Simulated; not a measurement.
# TiO2 (Pbcn): the host for defect calculations, part 2 of 2

Before any defect goes in: TiO2 (Pbcn) at rest, and how it screens a charge.

Plane-wave PAW DFT, r2SCAN; relaxation of the host's cell and atoms; PAW set soft_1 (the session's first sound run).

So far. Step 3 (Dielectric tensors of the host): The principal values of the electronic dielectric tensor are 6.56, 7.66 and 8.12. The principal values of the static dielectric tensor are 32.60, 88.34 and 96.87.

### Step 5. Self-consistent run

This step: plane-wave PAW DFT, r2SCAN; single point of the defect-free supercell, a test of its k-points; PAW set soft_1.

System of this step: TiO2 (Pbcn). The cell holds 96 atoms: 32 Ti and 64 O. Cell: a = 9.092 Å, b = 11.028 Å, c = 9.789 Å, α = 90.0°, β = 90.0°, γ = 90.0°.

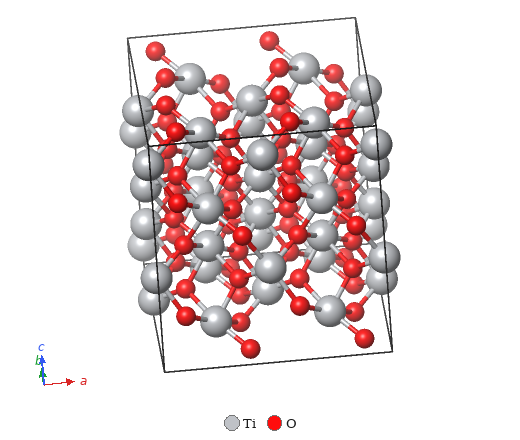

The cell of this step (titanium light grey, oxygen red). Some periodic images of atoms are drawn too.

File pristine.sampling/input.yaml:

```yaml
crystal:
  lattice:
    - [9.09218302, 0.0, 0.0]
    - [0.0, 11.0276845349, 0.0]
    - [0.0, 0.0, 9.7892710761]
  atoms:
    - { symbol: Ti, position: [0.25, 0.33790859, 0.375] }
    - { symbol: Ti, position: [0.0, 0.41209141, 0.125] }
    - { symbol: Ti, position: [0.25, 0.16209141, 0.125] }
    - { symbol: Ti, position: [0.0, 0.08790859, 0.375] }
    - { symbol: O, position: [0.3644355928, 0.3090811155, 0.0404170916] }
    - { symbol: O, position: [0.1144355928, 0.4409188845, 0.4595829084] }
    - { symbol: O, position: [0.3855644072, 0.4409188845, 0.2904170916] }
    - { symbol: O, position: [0.1355644072, 0.3090811155, 0.2095829084] }
    - { symbol: O, position: [0.3644355928, 0.1909188845, 0.2904170916] }
    - { symbol: O, position: [0.1144355928, 0.0590811155, 0.2095829084] }
    - { symbol: O, position: [0.3855644072, 0.0590811155, 0.0404170916] }
    - { symbol: O, position: [0.1355644072, 0.1909188845, 0.4595829084] }
    - { symbol: Ti, position: [0.25, 0.33790859, 0.875] }
    - { symbol: Ti, position: [0.0, 0.41209141, 0.625] }
    - { symbol: Ti, position: [0.25, 0.16209141, 0.625] }
    - { symbol: Ti, position: [0.0, 0.08790859, 0.875] }
    - { symbol: O, position: [0.3644355928, 0.3090811155, 0.5404170916] }
    - { symbol: O, position: [0.1144355928, 0.4409188845, 0.9595829084] }
    - { symbol: O, position: [0.3855644072, 0.4409188845, 0.7904170916] }
    - { symbol: O, position: [0.1355644072, 0.3090811155, 0.7095829084] }
    - { symbol: O, position: [0.3644355928, 0.1909188845, 0.7904170916] }
    - { symbol: O, position: [0.1144355928, 0.0590811155, 0.7095829084] }
    - { symbol: O, position: [0.3855644072, 0.0590811155, 0.5404170916] }
    - { symbol: O, position: [0.1355644072, 0.1909188845, 0.9595829084] }
    - { symbol: Ti, position: [0.25, 0.83790859, 0.375] }
    - { symbol: Ti, position: [0.0, 0.91209141, 0.125] }
    - { symbol: Ti, position: [0.25, 0.66209141, 0.125] }
    - { symbol: Ti, position: [0.0, 0.58790859, 0.375] }
    - { symbol: O, position: [0.3644355928, 0.8090811155, 0.0404170916] }
    - { symbol: O, position: [0.1144355928, 0.9409188845, 0.4595829084] }
[... 60 atom lines left out ...]
    - { symbol: O, position: [0.8855644072, 0.9409188845, 0.7904170916] }
    - { symbol: O, position: [0.6355644072, 0.8090811155, 0.7095829084] }
    - { symbol: O, position: [0.8644355928, 0.6909188845, 0.7904170916] }
    - { symbol: O, position: [0.6144355928, 0.5590811155, 0.7095829084] }
    - { symbol: O, position: [0.8855644072, 0.5590811155, 0.5404170916] }
    - { symbol: O, position: [0.6355644072, 0.6909188845, 0.9595829084] }
basis:
  ecutwfc: 500
  xc_grid: 2
hamiltonian:
  xc: r2scan
  pseudopotentials: { kind: paw, paw: { folder: soft_1 } }
kpoints:
  mp_grid: { grid: [1, 1, 1], shift: [0.25, 0.25, 0.25] }
scf:
  occupations: { method: fermi_dirac, width: 0.01 }
  max_iter: 80
```

Run with:

```sh
$ dft run input.yaml --threads 32 --pin off --max-ram 56524MiB --backend cuda --events-out ev --progress --plain --runs-dir out --max-vram 78GiB
```

Numbers of over 12 decimals in the logs are rounded to 6 here.

The program printed:

```text
[...]
GPU FFT provider: cuFFT
GPU libraries: cuBLAS 13.8.1, cuFFT 12.4.0, cuSOLVER 12.3.2
[...]
Crystal: 96 atoms, lattice volume = 981.528 Å³
Basis set: ecut = 500 eV, 24899 PW (Γ), exchange–correlation on 144×162×144 points (8 copies of the dense FFT grid, shifted against one another)
Bands: 480, of which v1, the nominal top of the filled ones, is band 384 counted from 1 (383 counted from 0)
Symmetry: 16 space group operations
k-points: 1
[...]
GPU buffer pool allocated for 419904 grid points (all kernels)
[...]
SCF iter   1: F=—  HF=-116678.983046 eV  |F-HF|=—  |Δ(HF+E_count)|=         —  Δρ=8.09e-2  dr2=6.33e1  dr2_τ=1.11e1  ethr=3.10e-3  ⟨swp⟩=6.0  Hψ=1516  notcnv=0  defer=9
[...]
SCF iter   9: F=-116681.841475 eV  HF=-116681.841476 eV  |F-HF|=3.88e-7  |Δ(HF+E_count)|=   2.63e-6  Δρ=9.70e-6  dr2=8.38e-7  dr2_τ=7.29e-8  ethr=1.28e-10  ⟨swp⟩=2.0  Hψ=1246  notcnv=0
SCF 1 converged in 9 iterations: F = -116681.841475 eV  dr2 = 8.38e-7
[...]
SCF converged after 9 iterations
Free energy (F): -116681.841475 eV
[...]
Internal energy: -116681.841475 eV  (E = F + TS)
E sigma→0 (E₀):  -116681.841475 eV
Fermi energy:    10.088498 eV
[...]
```

Elapsed: 1.6 s, on 1 × NVIDIA GB200 with 32 threads of Arm Neoverse V2, shared host; peak memory 1.5 GiB; 3.8 s of CPU time.

This step gave:

```yaml
energy_over_dense_mesh: -4.36e-6 eV/atom
```

### Step 6. Defect free supercell relaxed from its symmetric sites

This cell, the one that will hold the defects, is built from the relaxed host. Its coarser k-points can move the atoms a little, so it is relaxed from the symmetric sites, as the reference for the test of stability.

This step: plane-wave PAW DFT, r2SCAN; relaxation of the defect-free supercell from its symmetric sites; PAW set soft_1.

pristine.symmetric/input.yaml, as its differences from pristine.sampling/input.yaml of step 5:

```diff
@@ -54 +54,12 @@
   max_iter: 80
+output:
+  forces: true
+relax:
+  f_tol: 0.01
+  max_steps: 60
+  escape_saddle: false
+checkpoint:
+  write: "../pristine.symmetric.run"
+  compress: false
+  write_wavefunctions: false
+  write_every: 100000
```

The program printed:

```text
[...]
Crystal: 96 atoms, lattice volume = 981.528 Å³
Basis set: ecut = 500 eV, 24899 PW (Γ), exchange–correlation on 144×162×144 points (8 copies of the dense FFT grid, shifted against one another)
Bands: 480, of which v1, the nominal top of the filled ones, is band 384 counted from 1 (383 counted from 0)
Symmetry: 16 space group operations
k-points: 1
[...]
SCF iter   1: F=—  HF=-116678.983046 eV  |F-HF|=—  |Δ(HF+E_count)|=         —  Δρ=8.09e-2  dr2=6.33e1  dr2_τ=1.11e1  ethr=3.10e-3  ⟨swp⟩=6.0  Hψ=1516  notcnv=0  defer=9
[...]
SCF iter   4: F=—  HF=-116681.846708 eV  |F-HF|=—  |Δ(HF+E_count)|=   6.00e-1  Δρ=5.83e-3  dr2=3.16e-1  dr2_τ=2.16e-2  ethr=5.84e-4  ⟨swp⟩=4.0  Hψ=682  notcnv=0  defer=41
[...]
SCF iter  10: F=-116681.841475 eV  HF=-116681.841476 eV  |F-HF|=3.37e-7  |Δ(HF+E_count)|=   1.02e-7  Δρ=7.18e-6  dr2=4.21e-7  dr2_τ=4.74e-8  ethr=1.15e-10  ⟨swp⟩=2.0  Hψ=1116  notcnv=0
SCF 1 converged in 10 iterations: F = -116681.841475 eV  dr2 = 4.21e-7
[...]
relax step   1: F+E_penalty+E_count = -116681.84147535 eV  Δ(F+E_penalty+E_count) = +0.000e0 eV  max|allowed force component| = 1.638e-2 eV/Å  Δτ_max = 0.0000 Å  (10 SCF iters, dr2 threshold 2.50e-6 eV, accepted)
[...]
iter 1 solved again at ethr=4.42e-9 eV; its pass at ethr=3.10e-3 eV (dr2=3.39e-5 eV) is discarded
SCF iter   1: F=—  HF=-116681.841652 eV  |F-HF|=—  |Δ(HF+E_count)|=         —  Δρ=7.97e-5  dr2=3.73e-5  dr2_τ=1.65e-3  ethr=4.42e-9  ⟨swp⟩=2.0  Hψ=1282  notcnv=0  defer=38
[...]
SCF 2 converged in 6 iterations: F = -116681.841824 eV  dr2 = 8.05e-8
relax step   2: F+E_penalty+E_count = -116681.84182351 eV  Δ(F+E_penalty+E_count) = -3.482e-4 eV  max|allowed force component| = 5.409e-3 eV/Å  Δτ_max = 0.0012 Å  (6 SCF iters, accepted)
[...]
SCF 3 converged in 2 iterations: F = -116681.841824 eV  dr2 = 1.32e-8
SCF converged after 2 iterations
[...]
- { symbol: Ti, position: [0.250009, 0.662064, 0.624984] }
    - { symbol: Ti, position: [-6.14745022635082e-6, 0.587897, 0.874978] }
    - { symbol: O, position: [0.364527, 0.809032, 0.540380] }
    - { symbol: O, position: [0.114327, 0.940876, 0.959544] }
    - { symbol: O, position: [0.385542, 0.940909, 0.790400] }
    - { symbol: O, position: [0.135585, 0.809049, 0.709563] }
    - { symbol: O, position: [0.364415, 0.690951, 0.790437] }
    - { symbol: O, position: [0.114458, 0.559091, 0.709600] }
    - { symbol: O, position: [0.385673, 0.559124, 0.540456] }
    - { symbol: O, position: [0.135473, 0.690968, 0.959620] }
    - { symbol: Ti, position: [0.749991, 0.337936, 0.375016] }
    - { symbol: Ti, position: [0.500006, 0.412103, 0.125022] }
    - { symbol: Ti, position: [0.750009, 0.162064, 0.124984] }
    - { symbol: Ti, position: [0.499994, 0.087897, 0.374978] }
    - { symbol: O, position: [0.864527, 0.309032, 0.040380] }
    - { symbol: O, position: [0.614327, 0.440876, 0.459544] }
    - { symbol: O, position: [0.885542, 0.440909, 0.290400] }
    - { symbol: O, position: [0.635585, 0.309049, 0.209563] }
    - { symbol: O, position: [0.864415, 0.190951, 0.290437] }
    - { symbol: O, position: [0.614458, 0.059091, 0.209600] }
    - { symbol: O, position: [0.885673, 0.059124, 0.040456] }
    - { symbol: O, position: [0.635473, 0.190968, 0.459620] }
    - { symbol: Ti, position: [0.749991, 0.337936, 0.875016] }
    - { symbol: Ti, position: [0.500006, 0.412103, 0.625022] }
    - { symbol: Ti, position: [0.750009, 0.162064, 0.624984] }
    - { symbol: Ti, position: [0.499994, 0.087897, 0.874978] }
    - { symbol: O, position: [0.864527, 0.309032, 0.540380] }
    - { symbol: O, position: [0.614327, 0.440876, 0.959544] }
    - { symbol: O, position: [0.885542, 0.440909, 0.790400] }
    - { symbol: O, position: [0.635585, 0.309049, 0.709563] }
    - { symbol: O, position: [0.864415, 0.190951, 0.790437] }
    - { symbol: O, position: [0.614458, 0.059091, 0.709600] }
    - { symbol: O, position: [0.885673, 0.059124, 0.540456] }
    - { symbol: O, position: [0.635473, 0.190968, 0.959620] }
    - { symbol: Ti, position: [0.749991, 0.837936, 0.375016] }
    - { symbol: Ti, position: [0.500006, 0.912103, 0.125022] }
    - { symbol: Ti, position: [0.750009, 0.662064, 0.124984] }
    - { symbol: Ti, position: [0.499994, 0.587897, 0.374978] }
    - { symbol: O, position: [0.864527, 0.809032, 0.040380] }
    - { symbol: O, position: [0.614327, 0.940876, 0.459544] }
    - { symbol: O, position: [0.885542, 0.940909, 0.290400] }
    - { symbol: O, position: [0.635585, 0.809049, 0.209563] }
    - { symbol: O, position: [0.864415, 0.690951, 0.290437] }
    - { symbol: O, position: [0.614458, 0.559091, 0.209600] }
    - { symbol: O, position: [0.885673, 0.559124, 0.040456] }
    - { symbol: O, position: [0.635473, 0.690968, 0.459620] }
    - { symbol: Ti, position: [0.749991, 0.837936, 0.875016] }
    - { symbol: Ti, position: [0.500006, 0.912103, 0.625022] }
    - { symbol: Ti, position: [0.750009, 0.662064, 0.624984] }
    - { symbol: Ti, position: [0.499994, 0.587897, 0.874978] }
    - { symbol: O, position: [0.864527, 0.809032, 0.540380] }
    - { symbol: O, position: [0.614327, 0.940876, 0.959544] }
    - { symbol: O, position: [0.885542, 0.940909, 0.790400] }
    - { symbol: O, position: [0.635585, 0.809049, 0.709563] }
    - { symbol: O, position: [0.864415, 0.690951, 0.790437] }
    - { symbol: O, position: [0.614458, 0.559091, 0.709600] }
    - { symbol: O, position: [0.885673, 0.559124, 0.540456] }
    - { symbol: O, position: [0.635473, 0.690968, 0.959620] }
```

Wall time 2.4 s (1 × NVIDIA GB200 with 32 threads); peak memory 1.5 GiB.

Hardly anything moved in the relaxation; the energy changed by under 0.2 meV an atom.

### Step 7. Defect free supercell relaxed from displaced atoms

This step: plane-wave PAW DFT, r2SCAN; relaxation of the defect-free supercell from random displacements, a test of the host's stability; PAW set soft_1.

pristine.rattled/input.yaml, as its differences from pristine.symmetric/input.yaml of step 6:

```diff
@@ -58,6 +58,6 @@
   f_tol: 0.01
-  max_steps: 60
-  escape_saddle: false
+  max_steps: 120
+  random_displacement: { amplitude: 0.08, seed: 2952 }
 checkpoint:
-  write: "../pristine.symmetric.run"
+  write: "../pristine.rattled.run"
   compress: false
```

The program printed:

```text
[...]
Crystal: 96 atoms, lattice volume = 981.528 Å³
Basis set: ecut = 500 eV, 24899 PW (Γ), exchange–correlation on 144×162×144 points (8 copies of the dense FFT grid, shifted against one another)
Bands: 480, of which v1, the nominal top of the filled ones, is band 384 counted from 1 (383 counted from 0)
Symmetry: 1 space group operations
k-points: 1
[...]
SCF iter   1: F=—  HF=-116674.335291 eV  |F-HF|=—  |Δ(HF+E_count)|=         —  Δρ=8.07e-2  dr2=6.26e1  dr2_τ=1.11e1  ethr=3.10e-3  ⟨swp⟩=4.0  Hψ=1456  notcnv=0  defer=15
[...]
SCF iter   3: F=—  HF=-116676.412974 eV  |F-HF|=—  |Δ(HF+E_count)|=    1.24e0  Δρ=2.35e-2  dr2=4.73e0  dr2_τ=2.58e-1  ethr=1.42e-3  ⟨swp⟩=2.0  Hψ=586  notcnv=0  defer=56
[...]
SCF 1 converged in 11 iterations: F = -116676.919335 eV  dr2 = 1.06e-6
[...]
relax step   1: F+E_penalty+E_count = -116676.91933484 eV  Δ(F+E_penalty+E_count) = +0.000e0 eV  max|allowed force component| = 3.183e0 eV/Å  Δτ_max = 0.0000 Å  (11 SCF iters, dr2 threshold 2.50e-6 eV, accepted)
[...]
relax step   2: F+E_penalty+E_count = -116680.66306256 eV  Δ(F+E_penalty+E_count) = -3.744e0 eV  max|allowed force component| = 1.351e0 eV/Å  Δτ_max = 0.1023 Å  (7 SCF iters, dr2 threshold 1.00e-4 eV, accepted)
relax step   3: F+E_penalty+E_count = -116681.82936169 eV  Δ(F+E_penalty+E_count) = -1.166e0 eV  max|allowed force component| = 8.013e-2 eV/Å  Δτ_max = 0.0839 Å  (7 SCF iters, dr2 threshold 1.00e-4 eV, accepted)
relax step   4: F+E_penalty+E_count = -116681.84173200 eV  Δ(F+E_penalty+E_count) = -1.237e-2 eV  max|allowed force component| = 1.358e-2 eV/Å  Δτ_max = 0.0185 Å  (7 SCF iters, dr2 threshold 4.01e-7 eV, accepted)
relax step   5: F+E_penalty+E_count = -116681.83939014 eV  Δ(F+E_penalty+E_count) = +2.342e-3 eV  max|allowed force component| = 2.589e-2 eV/Å  Δτ_max = 0.0037 Å  (7 SCF iters, rejected (line search))
[...]
SCF 6 converged in 7 iterations: F = -116681.841911 eV  dr2 = 7.87e-8
[...]
relax step   6: F+E_penalty+E_count = -116681.84191066 eV  Δ(F+E_penalty+E_count) = -1.787e-4 eV  max|allowed force component| = 3.496e-3 eV/Å  Δτ_max = 0.0018 Å  (7 SCF iters, accepted)
[...]
SCF 7 converged in 2 iterations: F = -116681.841911 eV  dr2 = 2.65e-8
SCF converged after 2 iterations
[...]
- { symbol: Ti, position: [0.249639, 0.662894, 0.625287] }
    - { symbol: Ti, position: [-0.000307, 0.588768, 0.875263] }
    - { symbol: O, position: [0.364245, 0.809895, 0.540608] }
    - { symbol: O, position: [0.114008, 0.941756, 0.959761] }
    - { symbol: O, position: [0.385202, 0.941798, 0.790619] }
    - { symbol: O, position: [0.135296, 0.809893, 0.709750] }
    - { symbol: O, position: [0.364086, 0.691833, 0.790748] }
    - { symbol: O, position: [0.114159, 0.559944, 0.709916] }
    - { symbol: O, position: [0.385379, 0.559980, 0.540732] }
    - { symbol: O, position: [0.135149, 0.691818, 0.959904] }
    - { symbol: Ti, position: [0.749752, 0.338827, 0.375245] }
    - { symbol: Ti, position: [0.499645, 0.412960, 0.125256] }
    - { symbol: Ti, position: [0.749654, 0.162915, 0.125275] }
    - { symbol: Ti, position: [0.499733, 0.088755, 0.375256] }
    - { symbol: O, position: [0.864213, 0.309919, 0.040594] }
    - { symbol: O, position: [0.614000, 0.441738, 0.459771] }
    - { symbol: O, position: [0.885208, 0.441776, 0.290588] }
    - { symbol: O, position: [0.635313, 0.309900, 0.209780] }
    - { symbol: O, position: [0.864084, 0.191827, 0.290762] }
    - { symbol: O, position: [0.614190, 0.059951, 0.209908] }
    - { symbol: O, position: [0.885363, 0.059963, 0.040753] }
    - { symbol: O, position: [0.635171, 0.191816, 0.459927] }
    - { symbol: Ti, position: [0.749747, 0.338802, 0.875267] }
    - { symbol: Ti, position: [0.499667, 0.412980, 0.625262] }
    - { symbol: Ti, position: [0.749639, 0.162919, 0.625281] }
    - { symbol: Ti, position: [0.499739, 0.088747, 0.875263] }
    - { symbol: O, position: [0.864253, 0.309921, 0.540596] }
    - { symbol: O, position: [0.614019, 0.441749, 0.959759] }
    - { symbol: O, position: [0.885208, 0.441782, 0.790625] }
    - { symbol: O, position: [0.635317, 0.309900, 0.709750] }
    - { symbol: O, position: [0.864088, 0.191839, 0.790751] }
    - { symbol: O, position: [0.614181, 0.059954, 0.709904] }
    - { symbol: O, position: [0.885366, 0.059976, 0.540729] }
    - { symbol: O, position: [0.635159, 0.191822, 0.959916] }
    - { symbol: Ti, position: [0.749757, 0.838836, 0.375236] }
    - { symbol: Ti, position: [0.499664, 0.912970, 0.125233] }
    - { symbol: Ti, position: [0.749646, 0.662905, 0.125270] }
    - { symbol: Ti, position: [0.499708, 0.588743, 0.375249] }
    - { symbol: O, position: [0.864230, 0.809905, 0.040581] }
    - { symbol: O, position: [0.614002, 0.941755, 0.459765] }
    - { symbol: O, position: [0.885204, 0.941790, 0.290577] }
    - { symbol: O, position: [0.635312, 0.809909, 0.209750] }
    - { symbol: O, position: [0.864093, 0.691850, 0.290742] }
    - { symbol: O, position: [0.614183, 0.559925, 0.209896] }
    - { symbol: O, position: [0.885375, 0.559979, 0.040740] }
    - { symbol: O, position: [0.635153, 0.691825, 0.459920] }
    - { symbol: Ti, position: [0.749743, 0.838804, 0.875234] }
    - { symbol: Ti, position: [0.499636, 0.912977, 0.625247] }
    - { symbol: Ti, position: [0.749604, 0.662923, 0.625238] }
    - { symbol: Ti, position: [0.499721, 0.588745, 0.875274] }
    - { symbol: O, position: [0.864234, 0.809918, 0.540597] }
    - { symbol: O, position: [0.614019, 0.941749, 0.959749] }
    - { symbol: O, position: [0.885213, 0.941777, 0.790590] }
    - { symbol: O, position: [0.635306, 0.809896, 0.709751] }
    - { symbol: O, position: [0.864070, 0.691833, 0.790747] }
    - { symbol: O, position: [0.614160, 0.559949, 0.709900] }
    - { symbol: O, position: [0.885362, 0.559974, 0.540748] }
    - { symbol: O, position: [0.635160, 0.691818, 0.959891] }
```

Elapsed: 5.3 s, on 1 × NVIDIA GB200 with 32 threads; peak memory 1.5 GiB.

Step by step:

```
step  energy less that of the first step (eV)  largest force component (eV/Å)
   1                                   0.0000                          3.1831
   2                                  -3.7437                          1.3509
   3                                  -4.9100                          0.0801
   4                                  -4.9224                          0.0136
   5                                  -4.9201                          0.0259
   6                                  -4.9226                          0.0035
```

Relaxation step 5 was tried and not accepted.

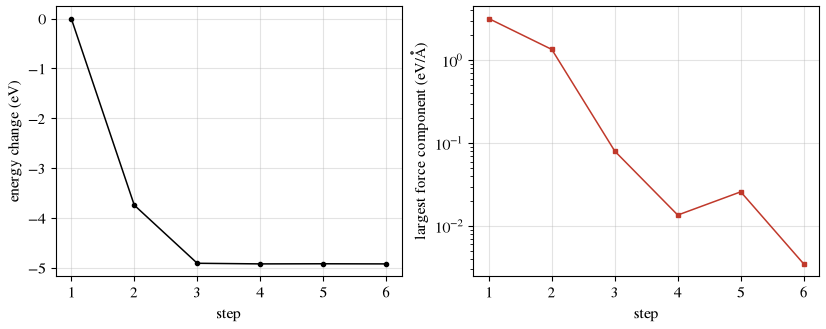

Energy and largest force along the relaxation.

The relaxation ends 51 meV an atom lower than the displaced start, with a largest force component of 0.0035 eV/Å.

### Step 8. Results

| Item | Value |
| --- | --- |
| primitive cell vectors, lengths | 4.546, 5.514, 4.895 Å |
| electronic dielectric constant | principal values (6.56, 7.66, 8.12) |
| static dielectric constant | principal values (32.60, 88.34, 96.87) |
| gap on the k-mesh of the response run (PBEsol) | 2.67 eV |
| supercell relaxed in its symmetry less the displaced and relaxed one | 0.000 eV |
| energy an atom at one point at (¼, ¼, ¼) less that on the dense mesh | 0.000 eV |

What this shows: Step 7: The energy fell by 4.923 eV from the randomly displaced start; the atoms end within 0.005 Å of the sites as typed, once the mean shift is taken out. The displaced cell ends within 0.01 eV of the symmetric one relaxed in its symmetry, so no lower structure shows in this supercell. The k-mesh can miss the band edges, so this gap is an upper bound at this level. All at zero temperature.

[Logs are printed without paths, hosts, clocks, repeated set-up lines and the standing remarks that a program may print on its own settings, such as how far it seeks lower states.]

[Hosts, paths, dates, database ids (printed as entryN), source tags and the programs' standing remarks are cut or masked in the printed files.]

[Runs of the host that timed out are not shown.]

[For some hosts the program warned that the k-mesh of the response run may be too coarse for force constants and the static dielectric constant; such warnings are not always shown.]
